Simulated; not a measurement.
**Single-point calculation of C2H3Se (charge +1)**

- system: C2H3Se, charge +1
- method: RHF-CCSD(T), frozen core/def2-TZVPP

The geometry is a minimum found at another level. The geometry comes from this level: PBE0-D4/def2-TZVP.

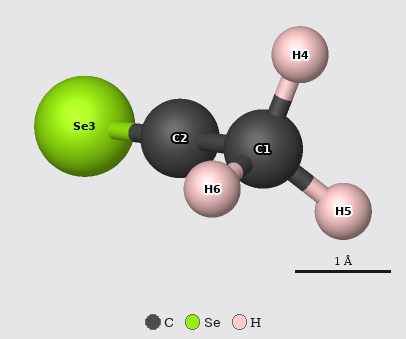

*The structure as given in the input (ball-and-stick view, seen at a tilt; atoms are numbered from 1 in the order of the input).*

Bond lengths as drawn: C–C 1.41 Å, C–H 1.10 Å and C–Se 1.62 Å.

### Input file
```yaml
crystal:
  periodic: [false, false, false]
  atoms:
    - {symbol: C, position_ang: [-0.330062, 0.369047, -0.252545]}
    - {symbol: C, position_ang: [0.510059, -0.570290, 0.390310]}
    - {symbol: Se, position_ang: [1.473303, -1.647315, 1.127298]}
    - {symbol: H, position_ang: [-1.179361, -0.149086, -0.718842]}
    - {symbol: H, position_ang: [0.235063, 0.904404, -1.027935]}
    - {symbol: H, position_ang: [-0.709002, 1.093249, 0.481714]}
basis:
  gaussian: {orbitals: def2-TZVPP}
total_charge: 1
correlation: {method: ccsd_t}
```

Machine: 2 threads of Arm Neoverse V2, 23 GiB of memory available, shared host.

Command:
```bash
dft run in.yaml --threads 2 --pin off --events-out ev --progress --plain --max-ram 4352MiB
```

### Log
```
Functional definition: HF
  name "HF"
  cite "Fock, Z. Phys. 61, 126 (1930) doi:10.1007/BF01340294"
  parent pbe
  exchange = exact_x
  correlation = 0
937 factors; integrals over basis functions are off by at most 9.1e-4 eV
mean field evaluation 1: about -67399.3370 eV, gradient 4.0e1 eV
mean field evaluation 2: about -67399.5227 eV, gradient 4.0e1 eV
mean field evaluation 4: about -67403.4477 eV, gradient 6.2e0 eV
mean field evaluation 8: about -67403.5499 eV, gradient 3.2e-1 eV
mean field evaluation 16: about -67399.3402 eV, gradient 4.0e1 eV
mean field -67403.55042108 eV, -2477.0347902075 hartree, gradient 1.9e-6 eV, S^2 0.000000; 0 other end points of the search recorded, 0 dependent functions left out; unrestricted orbitals would lower it
11 core orbitals not correlated: weight in the atoms' cores, before any rotation towards them, 1.000 or more for the frozen orbitals, at most 0.000 for the correlated occupied ones
reference -67403.55042108 eV, -2477.0347902075 hartree; 13, 13 occupied and 128, 128 virtual orbitals, 937 factors
second order -16.00855503 eV of doubles, -0.00000000 eV of singles
cycle   1  -15.55392877 eV  change    4.5e-1 eV  update   1.3e-1
cycle   2  -16.08819013 eV  change   -5.3e-1 eV  update   4.9e-2
cycle   3  -16.23460702 eV  change   -1.5e-1 eV  update   2.1e-2
cycle   4  -16.23001642 eV  change    4.6e-3 eV  update   6.5e-3
cycle   5  -16.22992950 eV  change    8.7e-5 eV  update   2.6e-3
cycle   6  -16.23141829 eV  change   -1.5e-3 eV  update   6.4e-4
cycle   7  -16.23123995 eV  change    1.8e-4 eV  update   2.4e-4
cycle   8  -16.23129577 eV  change   -5.6e-5 eV  update   6.0e-5
cycle   9  -16.23133840 eV  change   -4.3e-5 eV  update   2.5e-5
cycle  10  -16.23132437 eV  change    1.4e-5 eV  update   7.3e-6
```

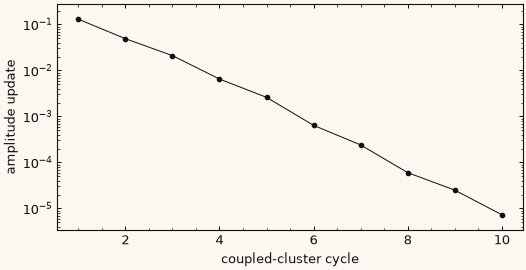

*Convergence of the coupled-cluster equations: amplitude update against the coupled-cluster cycle.*

The residual falls at every step.

```
perturbative correction -0.83003497 eV, -0.0305032226 hartree
Total energy: -67420.61178043 eV, -2477.6617835986 hartree
```

### Key numbers

| quantity | value |
| --- | --- |
| outcome | converged |
| total energy | −67420.6118 eV |
| mean-field energy | −67403.5504 eV |
| CCSD correlation | −16.2313 eV |
| (T) correction | −0.8300 eV |
| T1 diagnostic | 0.015 |
| SCF solution under orbital rotations | stable within restricted orbitals |
| wall time | 12 s (CPU time 23 s) |
| peak memory | 0.74 GiB |
